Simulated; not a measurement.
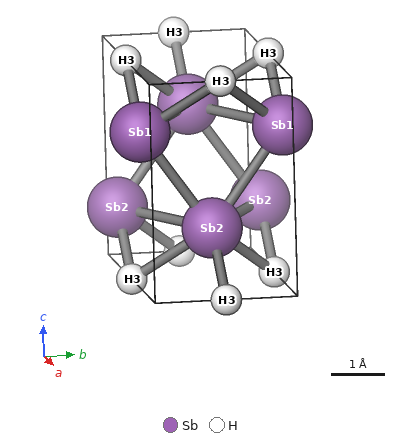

Fig. 1: The starting structure (ball-and-stick view of the cell 2 times as large as that of the calculation, set on its symmetry axes, seen slightly off an axis; atoms are numbered from 1 in the order of the input). An atom can appear more than once, as a periodic image.

Geometry relaxation of Sb2H (part 1 of 2)

Sb2H (3 atoms in the cell), computed with DFT PBEsol, scalar-relativistic, plane waves, PAW, no spin polarisation.

The structure was made by swapping elements on the sites of another compound; it need not be a known phase. It belongs to a series of runs on one base structure; here: V -> Sb on all its sites, cell and atoms relaxed. Figures and captions count atoms from 1; the log counts them from 0 in places.

## Output
```
Engine: dft, aarch64-unknown-linux-gnu
Pseudopotentials: kind: paw
Pseudopotential: Sb, paw, valence charge 15, recommended cutoff 420 eV (normal), Sb.paw
Pseudopotential: H, paw, valence charge 1, recommended cutoff 420 eV (normal), H.paw
Functional definition: PBEsol
  exchange = pbesol_x
  correlation = pbesol_c
Crystal: 3 atoms, lattice volume = 23.584 Å³
Basis set: ecut = 420 eV, 465 PW (Γ), exchange–correlation on 36×36×60 points (8 copies of the dense FFT grid, shifted against one another)
Bands: 20, of which v1, the nominal top of the filled ones, is band 16 counted from 1 (15 counted from 0)
Symmetry: 4 space group operations
Space group: C2/m (ITA 12), of the structure as read, at distance tolerance 2.9e-5 Å
k-points: 114 of 384
Non-local potential: Sb, projectors of the file, l = 0: 2, l = 1: 2, l = 2: 2, l = 3: 2
Non-local potential: H, projectors of the file, l = 0: 2, l = 1: 1
PAW form: soft (Blöchl's): semilocal exchange-correlation on the pseudo side does not see the compensation charge
PAW frozen core: Sb, regenerated for the run's functional, and the local potential with it (the file was generated under x = pbe(κ = 0.804, μ = 0.2195149727645171), c = pbe(β = 0.06672455060314922))
PAW one-centre angular grid: Sb, 590 points (default); XC on 64 Gauss nodes
PAW one-centre angular grid: H, 110 points (default); XC on 64 Gauss nodes
Initial density: superposition of atomic densities (neutral atoms: chi_scale 0, normalization atom), corrected by the library's trained network
Initial wavefunctions: pseudopotential atomic-orbital guess
Functional: x = pbesol(κ = 0.804, μ = 0.12345679012345678), c = pbesol(β = 0.046)
SCF iter   1: F=—  HF=-12812.372783 eV  |F-HF|=—  |Δ(HF+E_count)|=         —  Δρ=4.85e-2  dr2=2.04e-1  ethr=1.77e-3  ⟨swp⟩=5.6  Hψ=10800  notcnv=0
preconditioner: auto → none  [metal: Δε(μ)=0.054 eV  Ē_g=28.939 eV  σ=0.100 eV  W_gap=0.29  n_scr=6 (ndim 8)  ℏωp=42.6 eV  f_vac=0.000  D(μ)=0.70/eV (n_scr^D=2)  sad-step TF]
SCF iter   2: F=—  HF=-12812.344095 eV  |F-HF|=—  |Δ(HF+E_count)|=   2.87e-2  Δρ=2.76e-2  dr2=6.70e-2  ethr=6.58e-4  ⟨swp⟩=1.1  Hψ=3204  notcnv=0  defer=1
SCF iter   3: F=—  HF=-12812.318130 eV  |F-HF|=—  |Δ(HF+E_count)|=   2.60e-2  Δρ=7.44e-4  dr2=5.26e-5  ethr=2.16e-4  ⟨swp⟩=2.1  Hψ=3831  notcnv=0  defer=1
SCF iter   4: F=—  HF=-12812.318487 eV  |F-HF|=—  |Δ(HF+E_count)|=   3.57e-4  Δρ=3.88e-4  dr2=5.50e-5  ethr=1.70e-7  ⟨swp⟩=2.0  Hψ=3991  notcnv=0  defer=1
SCF iter   5: F=—  HF=-12812.318472 eV  |F-HF|=—  |Δ(HF+E_count)|=   1.44e-5  Δρ=1.27e-4  dr2=1.08e-5  ethr=1.70e-7  ⟨swp⟩=2.0  Hψ=3975  notcnv=0  defer=1
SCF iter   6: F=-12812.318469 eV  HF=-12812.318469 eV  |F-HF|=3.37e-8  |Δ(HF+E_count)|=   2.65e-6  Δρ=1.93e-5  dr2=2.72e-8  ethr=3.23e-10  ⟨swp⟩=5.6  Hψ=12066  notcnv=0
SCF 1 converged in 6 iterations: F = -12812.318469 eV  dr2 = 2.72e-8
  greatest PAW one-centre occupation: 1.002 electrons in one spin orbital (limit 2), on the Sb atom at site 1 (counted from 0), in its partial waves of l = 2
relax step   1: F+E_penalty+E_count = -12812.31846947 eV  Δ(F+E_penalty+E_count) = +0.000e0 eV  max|allowed force component| = 4.521e0 eV/Å  Δτ_max = 0.0000 Å  P = +398.163 GPa  Ω = 23.584 Å³  (6 SCF iters, dr2 threshold 1.00e-7 eV, accepted)
Crystal: 3 atoms, lattice volume = 27.044 Å³
Basis set: ecut = 420 eV, 543 PW (Γ), exchange–correlation on 36×36×60 points (8 copies of the dense FFT grid, shifted against one another)
Initial density: handed on by an earlier stage of this run
Initial wavefunctions: those handed on with the density
iter 1 solved again at ethr=2.11e-4 eV; its pass at ethr=3.10e-3 eV (dr2=6.53e-2 eV) is discarded
SCF iter   1: F=—  HF=-12819.241451 eV  |F-HF|=—  |Δ(HF+E_count)|=         —  Δρ=1.80e-2  dr2=6.55e-2  ethr=2.11e-4  ⟨swp⟩=1.0  Hψ=14241  notcnv=0
preconditioner: auto → none  [metal: Δε(μ)=0.070 eV  Ē_g=28.225 eV  σ=0.100 eV  W_gap=0.38  n_scr=6 (ndim 8)  ℏωp=39.8 eV  f_vac=0.000  D(μ)=0.56/eV (n_scr^D=2)]
SCF iter   2: F=—  HF=-12819.222876 eV  |F-HF|=—  |Δ(HF+E_count)|=   1.86e-2  Δρ=5.59e-3  dr2=5.55e-3  ethr=2.11e-4  ⟨swp⟩=2.0  Hψ=3303  notcnv=0
SCF iter   3: F=—  HF=-12819.224430 eV  |F-HF|=—  |Δ(HF+E_count)|=   1.55e-3  Δρ=2.56e-3  dr2=3.98e-3  ethr=1.79e-5  ⟨swp⟩=2.0  Hψ=4206  notcnv=0
SCF iter   4: F=—  HF=-12819.223660 eV  |F-HF|=—  |Δ(HF+E_count)|=   7.70e-4  Δρ=1.02e-3  dr2=1.74e-4  ethr=1.28e-5  ⟨swp⟩=3.0  Hψ=3966  notcnv=0
SCF iter   5: F=—  HF=-12819.223784 eV  |F-HF|=—  |Δ(HF+E_count)|=   1.25e-4  Δρ=1.71e-4  dr2=3.00e-6  ethr=5.61e-7  ⟨swp⟩=2.2  Hψ=2965  notcnv=0
SCF iter   6: F=-12819.223790 eV  HF=-12819.223790 eV  |F-HF|=4.17e-8  |Δ(HF+E_count)|=   5.74e-6  Δρ=2.13e-5  dr2=5.69e-8  ethr=9.68e-10  ⟨swp⟩=6.1  Hψ=9990  notcnv=0
SCF 2 converged in 6 iterations: F = -12819.223790 eV  dr2 = 5.69e-8
  greatest PAW one-centre occupation: 1.000 electrons in one spin orbital (limit 2), on the Sb atom at site 1 (counted from 0), in its partial waves of l = 2
relax step   2: F+E_penalty+E_count = -12819.22379026 eV  Δ(F+E_penalty+E_count) = -6.905e0 eV  max|allowed force component| = 9.784e-1 eV/Å  Δτ_max = 0.0229 Å  P = +243.959 GPa  Ω = 27.044 Å³  energy of the carried Pulay correction = -1.145e-2 eV  (6 SCF iters, dr2 threshold 3.00e-7 eV, accepted)
[... from here on the SCF iterations and repeated set-up lines of each step are left out, up to the last step ...]
SCF 3 converged in 6 iterations: F = -12823.801878 eV  dr2 = 4.00e-8
relax step   3: F+E_penalty+E_count = -12823.80187765 eV  Δ(F+E_penalty+E_count) = -4.578e0 eV  max|allowed force component| = 4.771e-1 eV/Å  Δτ_max = 0.0062 Å  P = +146.585 GPa  Ω = 30.882 Å³  energy of the carried Pulay correction = -2.247e-2 eV  (6 SCF iters, dr2 threshold 3.00e-7 eV, accepted)
SCF 4 converged in 5 iterations: F = -12826.758487 eV  dr2 = 4.80e-8
relax step   4: F+E_penalty+E_count = -12826.75848674 eV  Δ(F+E_penalty+E_count) = -2.957e0 eV  max|allowed force component| = 2.388e-1 eV/Å  Δτ_max = 0.0065 Å  P = +82.635 GPa  Ω = 35.114 Å³  energy of the carried Pulay correction = -3.298e-2 eV  (5 SCF iters, dr2 threshold 3.00e-7 eV, accepted)
SCF 5 converged in 5 iterations: F = -12828.435475 eV  dr2 = 1.51e-7
relax step   5: F+E_penalty+E_count = -12828.43547538 eV  Δ(F+E_penalty+E_count) = -1.677e0 eV  max|allowed force component| = 8.689e-2 eV/Å  Δτ_max = 0.0050 Å  P = +37.674 GPa  Ω = 39.708 Å³  energy of the carried Pulay correction = -4.284e-2 eV  (5 SCF iters, dr2 threshold 3.00e-7 eV, accepted)
SCF 6 converged in 5 iterations: F = -12828.996519 eV  dr2 = 1.87e-7
relax step   6: F+E_penalty+E_count = -12828.99651861 eV  Δ(F+E_penalty+E_count) = -5.610e-1 eV  max|allowed force component| = 1.347e-2 eV/Å  Δτ_max = 0.0158 Å  P = +4.211 GPa  Ω = 44.154 Å³  energy of the carried Pulay correction = -5.117e-2 eV  (5 SCF iters, dr2 threshold 3.00e-7 eV, accepted)
SCF 7 converged in 5 iterations: F = -12828.996739 eV  dr2 = 2.51e-8
relax step   7: F+E_penalty+E_count = -12828.99673940 eV  Δ(F+E_penalty+E_count) = -2.208e-4 eV  max|allowed force component| = 1.314e-2 eV/Å  Δτ_max = 0.0299 Å  P = -0.680 GPa  Ω = 44.826 Å³  energy of the carried Pulay correction = -5.234e-2 eV  (5 SCF iters, dr2 threshold 3.00e-7 eV, accepted)
SCF 8 converged in 4 iterations: F = -12829.001209 eV  dr2 = 5.60e-8
relax step   8: F+E_penalty+E_count = -12829.00120852 eV  Δ(F+E_penalty+E_count) = -4.469e-3 eV  max|allowed force component| = 3.254e-2 eV/Å  Δτ_max = 0.0056 Å  P = -0.161 GPa  Ω = 44.800 Å³  energy of the carried Pulay correction = -5.230e-2 eV  (4 SCF iters, dr2 threshold 3.00e-7 eV, accepted)
SCF 9 converged in 4 iterations: F = -12829.004499 eV  dr2 = 7.82e-8
relax step   9: F+E_penalty+E_count = -12829.00449880 eV  Δ(F+E_penalty+E_count) = -3.290e-3 eV  max|allowed force component| = 2.608e-2 eV/Å  Δτ_max = 0.0129 Å  P = -0.042 GPa  Ω = 44.774 Å³  energy of the carried Pulay correction = -5.225e-2 eV  (4 SCF iters, dr2 threshold 3.00e-7 eV, accepted)
SCF 10 converged in 3 iterations: F = -12829.004712 eV  dr2 = 1.49e-7
relax step  10: F+E_penalty+E_count = -12829.00471244 eV  Δ(F+E_penalty+E_count) = -2.136e-4 eV  max|allowed force component| = 1.686e-2 eV/Å  Δτ_max = 0.0039 Å  P = -0.026 GPa  Ω = 44.776 Å³  energy of the carried Pulay correction = -5.226e-2 eV  (3 SCF iters, dr2 threshold 3.00e-7 eV, accepted)
SCF 11 converged in 6 iterations: F = -12829.731103 eV  dr2 = 1.07e-9
relax step  11: F+E_penalty+E_count = -12829.73110328 eV  Δ(F+E_penalty+E_count) = -7.264e-1 eV  max|allowed force component| = 7.319e-2 eV/Å  Δτ_max = 0.0000 Å  P = +22.490 GPa  Ω = 44.776 Å³  stress off target by 2.32e1 GPa  SCF on the basis re-selected at this cell (its energy is not comparable with the rows above)  (6 SCF iters)
SCF 12 converged in 5 iterations: F = -12830.129150 eV  dr2 = 2.13e-7
relax step  12: F+E_penalty+E_count = -12830.12915035 eV  Δ(F+E_penalty+E_count) = -3.980e-1 eV  max|allowed force component| = 2.738e-2 eV/Å  Δτ_max = 0.0276 Å  P = +11.866 GPa  Ω = 48.544 Å³  energy of the carried Pulay correction = -2.520e-3 eV  (5 SCF iters, dr2 threshold 3.00e-7 eV, accepted)
SCF 13 converged in 5 iterations: F = -12830.343229 eV  dr2 = 2.93e-7
relax step  13: F+E_penalty+E_count = -12830.34322914 eV  Δ(F+E_penalty+E_count) = -2.141e-1 eV  max|allowed force component| = 8.348e-2 eV/Å  Δτ_max = 0.0411 Å  P = +3.454 GPa  Ω = 53.093 Å³  energy of the carried Pulay correction = -6.368e-3 eV  (5 SCF iters, dr2 threshold 3.00e-7 eV, accepted)
SCF 14 converged in 5 iterations: F = -12830.388679 eV  dr2 = 1.61e-7
relax step  14: F+E_penalty+E_count = -12830.38867896 eV  Δ(F+E_penalty+E_count) = -4.545e-2 eV  max|allowed force component| = 9.361e-2 eV/Å  Δτ_max = 0.0516 Å  P = +0.480 GPa  Ω = 55.708 Å³  energy of the carried Pulay correction = -8.993e-3 eV  (5 SCF iters, dr2 threshold 3.00e-7 eV, accepted)
SCF 15 converged in 5 iterations: F = -12830.409899 eV  dr2 = 2.10e-7
relax step  15: F+E_penalty+E_count = -12830.40989922 eV  Δ(F+E_penalty+E_count) = -2.122e-2 eV  max|allowed force component| = 1.104e-1 eV/Å  Δτ_max = 0.0534 Å  P = +0.473 GPa  Ω = 56.482 Å³  energy of the carried Pulay correction = -9.783e-3 eV  (5 SCF iters, dr2 threshold 3.00e-7 eV, accepted)
SCF 16 converged in 5 iterations: F = -12830.432450 eV  dr2 = 2.91e-7
relax step  16: F+E_penalty+E_count = -12830.43245004 eV  Δ(F+E_penalty+E_count) = -2.255e-2 eV  max|allowed force component| = 1.231e-1 eV/Å  Δτ_max = 0.0689 Å  P = +0.225 GPa  Ω = 57.497 Å³  energy of the carried Pulay correction = -1.094e-2 eV  (5 SCF iters, dr2 threshold 3.00e-7 eV, accepted)
SCF 17 converged in 6 iterations: F = -12830.478556 eV  dr2 = 9.56e-8
relax step  17: F+E_penalty+E_count = -12830.47855633 eV  Δ(F+E_penalty+E_count) = -4.611e-2 eV  max|allowed force component| = 9.061e-2 eV/Å  Δτ_max = 0.1369 Å  P = +1.053 GPa  Ω = 59.338 Å³  energy of the carried Pulay correction = -1.293e-2 eV  (6 SCF iters, dr2 threshold 3.00e-7 eV, accepted)
SCF 18 converged in 5 iterations: F = -12830.502065 eV  dr2 = 1.65e-7
relax step  18: F+E_penalty+E_count = -12830.50206520 eV  Δ(F+E_penalty+E_count) = -2.351e-2 eV  max|allowed force component| = 1.590e-1 eV/Å  Δτ_max = 0.0225 Å  P = +0.139 GPa  Ω = 60.224 Å³  energy of the carried Pulay correction = -1.390e-2 eV  (5 SCF iters, dr2 threshold 3.00e-7 eV, accepted)
SCF 19 converged in 6 iterations: F = -12830.521434 eV  dr2 = 3.92e-8
relax step  19: F+E_penalty+E_count = -12830.52143380 eV  Δ(F+E_penalty+E_count) = -1.937e-2 eV  max|allowed force component| = 1.832e-1 eV/Å  Δτ_max = 0.0434 Å  P = -2.036 GPa  Ω = 60.127 Å³  energy of the carried Pulay correction = -1.384e-2 eV  (6 SCF iters, dr2 threshold 3.00e-7 eV, accepted)
SCF 20 converged in 6 iterations: F = -12830.523736 eV  dr2 = 6.42e-8
relax step  20: F+E_penalty+E_count = -12830.52373647 eV  Δ(F+E_penalty+E_count) = -2.303e-3 eV  max|allowed force component| = 2.800e-1 eV/Å  Δτ_max = 0.0644 Å  P = -0.825 GPa  Ω = 59.523 Å³  energy of the carried Pulay correction = -1.328e-2 eV  (6 SCF iters, dr2 threshold 3.00e-7 eV, accepted)
SCF 21 converged in 6 iterations: F = -12830.552671 eV  dr2 = 1.56e-8
relax step  21: F+E_penalty+E_count = -12830.55267120 eV  Δ(F+E_penalty+E_count) = -2.893e-2 eV  max|allowed force component| = 1.163e-1 eV/Å  Δτ_max = 0.0453 Å  P = +0.621 GPa  Ω = 57.950 Å³  energy of the carried Pulay correction = -1.163e-2 eV  (6 SCF iters, dr2 threshold 3.00e-7 eV, accepted)
SCF 22 converged in 6 iterations: F = -12830.579487 eV  dr2 = 2.24e-8
relax step  22: F+E_penalty+E_count = -12830.57948746 eV  Δ(F+E_penalty+E_count) = -2.682e-2 eV  max|allowed force component| = 1.970e-1 eV/Å  Δτ_max = 0.0571 Å  P = +1.311 GPa  Ω = 57.206 Å³  energy of the carried Pulay correction = -1.072e-2 eV  (6 SCF iters, dr2 threshold 3.00e-7 eV, accepted)
SCF 23 converged in 5 iterations: F = -12830.605334 eV  dr2 = 5.38e-8
relax step  23: F+E_penalty+E_count = -12830.60533363 eV  Δ(F+E_penalty+E_count) = -2.585e-2 eV  max|allowed force component| = 1.308e-1 eV/Å  Δτ_max = 0.0221 Å  P = +0.467 GPa  Ω = 58.512 Å³  energy of the carried Pulay correction = -1.199e-2 eV  (5 SCF iters, dr2 threshold 3.00e-7 eV, accepted)
SCF 24 converged in 4 iterations: F = -12830.609233 eV  dr2 = 2.68e-7
relax step  24: F+E_penalty+E_count = -12830.60923298 eV  Δ(F+E_penalty+E_count) = -3.899e-3 eV  max|allowed force component| = 6.500e-2 eV/Å  Δτ_max = 0.0152 Å  P = +0.320 GPa  Ω = 58.882 Å³  energy of the carried Pulay correction = -1.237e-2 eV  (4 SCF iters, dr2 threshold 3.00e-7 eV, accepted)
SCF 25 converged in 4 iterations: F = -12830.610664 eV  dr2 = 5.46e-8
relax step  25: F+E_penalty+E_count = -12830.61066427 eV  Δ(F+E_penalty+E_count) = -1.431e-3 eV  max|allowed force component| = 1.360e-2 eV/Å  Δτ_max = 0.0026 Å  P = +0.123 GPa  Ω = 58.884 Å³  energy of the carried Pulay correction = -1.237e-2 eV  (4 SCF iters, dr2 threshold 3.00e-7 eV, accepted)
SCF 26 converged in 6 iterations: F = -12830.739227 eV  dr2 = 7.77e-10
relax step  26: F+E_penalty+E_count = -12830.73922714 eV  Δ(F+E_penalty+E_count) = -1.286e-1 eV  max|allowed force component| = 1.203e-2 eV/Å  Δτ_max = 0.0000 Å  P = +3.309 GPa  Ω = 58.884 Å³  stress off target by 6.14e0 GPa  SCF on the basis re-selected at this cell (its energy is not comparable with the rows above)  (6 SCF iters)
SCF 27 converged in 6 iterations: F = -12830.812593 eV  dr2 = 1.44e-8
relax step  27: F+E_penalty+E_count = -12830.81259253 eV  Δ(F+E_penalty+E_count) = -7.337e-2 eV  max|allowed force component| = 1.617e-1 eV/Å  Δτ_max = 0.0182 Å  P = +2.291 GPa  Ω = 60.839 Å³  energy of the carried Pulay correction = -8.213e-4 eV  (6 SCF iters, dr2 threshold 3.00e-7 eV, accepted)
SCF 28 converged in 5 iterations: F = -12830.858074 eV  dr2 = 1.59e-7
relax step  28: F+E_penalty+E_count = -12830.85807424 eV  Δ(F+E_penalty+E_count) = -4.548e-2 eV  max|allowed force component| = 3.733e-2 eV/Å  Δτ_max = 0.0245 Å  P = +0.704 GPa  Ω = 63.085 Å³  energy of the carried Pulay correction = -1.906e-3 eV  (5 SCF iters, dr2 threshold 3.00e-7 eV, accepted)
SCF 29 converged in 6 iterations: F = -12830.888245 eV  dr2 = 2.68e-8
relax step  29: F+E_penalty+E_count = -12830.88824531 eV  Δ(F+E_penalty+E_count) = -3.017e-2 eV  max|allowed force component| = 3.078e-2 eV/Å  Δτ_max = 0.0399 Å  P = +1.184 GPa  Ω = 62.732 Å³  energy of the carried Pulay correction = -1.700e-3 eV  (6 SCF iters, dr2 threshold 3.00e-7 eV, accepted)
SCF 30 converged in 5 iterations: F = -12830.905303 eV  dr2 = 2.08e-7
relax step  30: F+E_penalty+E_count = -12830.90530329 eV  Δ(F+E_penalty+E_count) = -1.706e-2 eV  max|allowed force component| = 5.199e-2 eV/Å  Δτ_max = 0.0344 Å  P = +0.370 GPa  Ω = 63.707 Å³  energy of the carried Pulay correction = -2.206e-3 eV  (5 SCF iters, dr2 threshold 3.00e-7 eV, accepted)
SCF 31 converged in 6 iterations: F = -12830.906801 eV  dr2 = 3.91e-8
relax step  31: F+E_penalty+E_count = -12830.90680130 eV  Δ(F+E_penalty+E_count) = -1.498e-3 eV  max|allowed force component| = 1.887e-1 eV/Å  Δτ_max = 0.0717 Å  P = +0.367 GPa  Ω = 64.658 Å³  energy of the carried Pulay correction = -2.754e-3 eV  (6 SCF iters, dr2 threshold 3.00e-7 eV, accepted)
SCF 32 converged in 5 iterations: F = -12830.911280 eV  dr2 = 6.48e-8
relax step  32: F+E_penalty+E_count = -12830.91127984 eV  Δ(F+E_penalty+E_count) = -4.479e-3 eV  max|allowed force component| = 3.313e-2 eV/Å  Δτ_max = 0.0347 Å  P = -0.528 GPa  Ω = 64.679 Å³  energy of the carried Pulay correction = -2.763e-3 eV  (5 SCF iters, dr2 threshold 3.00e-7 eV, accepted)
SCF 33 converged in 5 iterations: F = -12830.913228 eV  dr2 = 2.03e-8
relax step  33: F+E_penalty+E_count = -12830.91322817 eV  Δ(F+E_penalty+E_count) = -1.948e-3 eV  max|allowed force component| = 3.525e-2 eV/Å  Δτ_max = 0.0130 Å  P = -0.042 GPa  Ω = 64.392 Å³  energy of the carried Pulay correction = -2.620e-3 eV  (5 SCF iters, dr2 threshold 3.00e-7 eV, accepted)
SCF 34 converged in 7 iterations: F = -12830.910802 eV  dr2 = 2.44e-10
relax step  34: F+E_penalty+E_count = -12830.91080204 eV  Δ(F+E_penalty+E_count) = +2.426e-3 eV  max|allowed force component| = 1.128e-1 eV/Å  Δτ_max = 0.0183 Å  P = +0.265 GPa  Ω = 63.869 Å³  energy of the carried Pulay correction = -2.317e-3 eV  (7 SCF iters, rejected (line search))
SCF 35 converged in 7 iterations: F = -12830.914667 eV  dr2 = 3.19e-10
relax step  35: F+E_penalty+E_count = -12830.91466663 eV  Δ(F+E_penalty+E_count) = -1.438e-3 eV  max|allowed force component| = 4.194e-3 eV/Å  Δτ_max = 0.0102 Å  P = +0.002 GPa  Ω = 64.373 Å³  energy of the carried Pulay correction = -2.600e-3 eV  (7 SCF iters, accepted)
Basis set: ecut = 420 eV, 1225 PW (Γ), exchange–correlation on 60×60×60 points (8 copies of the dense FFT grid, shifted against one another)
iter 1 solved again at ethr=5.88e-7 eV; its pass at ethr=3.10e-3 eV (dr2=1.82e-4 eV) is discarded
SCF iter   1: F=—  HF=-12830.922865 eV  |F-HF|=—  |Δ(HF+E_count)|=         —  Δρ=4.16e-4  dr2=1.35e-5  ethr=5.88e-7  ⟨swp⟩=2.8  Hψ=16718  notcnv=0
SCF iter   2: F=—  HF=-12830.922937 eV  |F-HF|=—  |Δ(HF+E_count)|=   7.18e-5  Δρ=2.21e-4  dr2=3.79e-6  ethr=4.34e-8  ⟨swp⟩=2.2  Hψ=2627  notcnv=0
SCF iter   3: F=—  HF=-12830.922963 eV  |F-HF|=—  |Δ(HF+E_count)|=   2.65e-5  Δρ=9.65e-6  dr2=1.57e-8  ethr=1.22e-8  ⟨swp⟩=2.0  Hψ=2906  notcnv=0
SCF iter   4: F=—  HF=-12830.922963 eV  |F-HF|=—  |Δ(HF+E_count)|=   2.76e-7  Δρ=1.88e-6  dr2=1.25e-9  ethr=9.68e-12  ⟨swp⟩=6.7  Hψ=10887  notcnv=0
SCF iter   5: F=-12830.922963 eV  HF=-12830.922963 eV  |F-HF|=9.09e-12  |Δ(HF+E_count)|=   1.07e-9  Δρ=3.41e-7  dr2=1.20e-10  ethr=4.03e-12  ⟨swp⟩=2.0  Hψ=7460  notcnv=0
SCF 36 converged in 5 iterations: F = -12830.922963 eV  dr2 = 1.20e-10
relax step  36: F+E_penalty+E_count = -12830.92296320 eV  Δ(F+E_penalty+E_count) = -8.297e-3 eV  max|allowed force component| = 5.073e-3 eV/Å  Δτ_max = 0.0000 Å  P = +0.187 GPa  Ω = 64.373 Å³  stress off target by 4.80e-1 GPa  SCF on the basis re-selected at this cell (its energy is not comparable with the rows above)  (5 SCF iters)
```

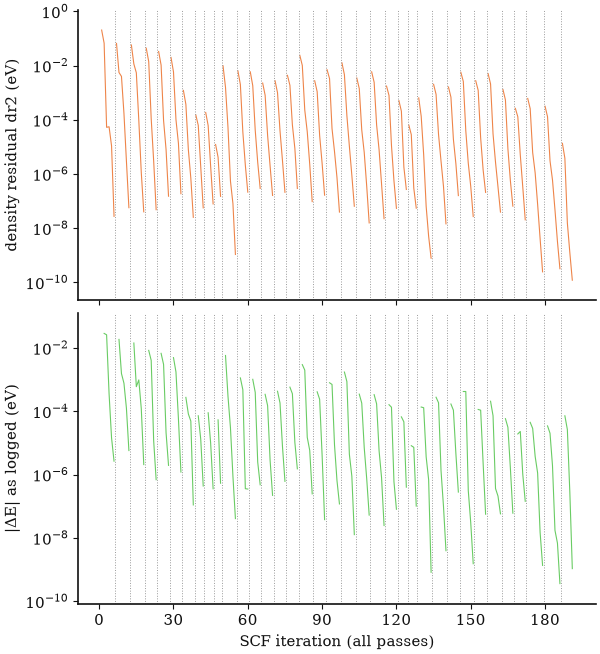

Fig. 2: Convergence of the self-consistent field: density residual dr2 and size of the energy change against the SCF iteration. The dotted lines part the SCF passes of the relaxation: geometry steps, rejected trials and re-solves on a re-selected basis. The 36 passes take 3 to 7 iterations each, 191 in all.

Run time: the PBEsol cell relaxation behind this (3 atoms in its input) took 2.5 min of wall time on one thread of Arm Neoverse V2, with a peak memory of 0.4 GiB. Command: `dft run input.yaml --threads 1 --pin off --max-ram 2560MiB --backend cpu --events-out ev --progress --plain --runs-dir out`. The host was shared with other jobs. The program was a development build.
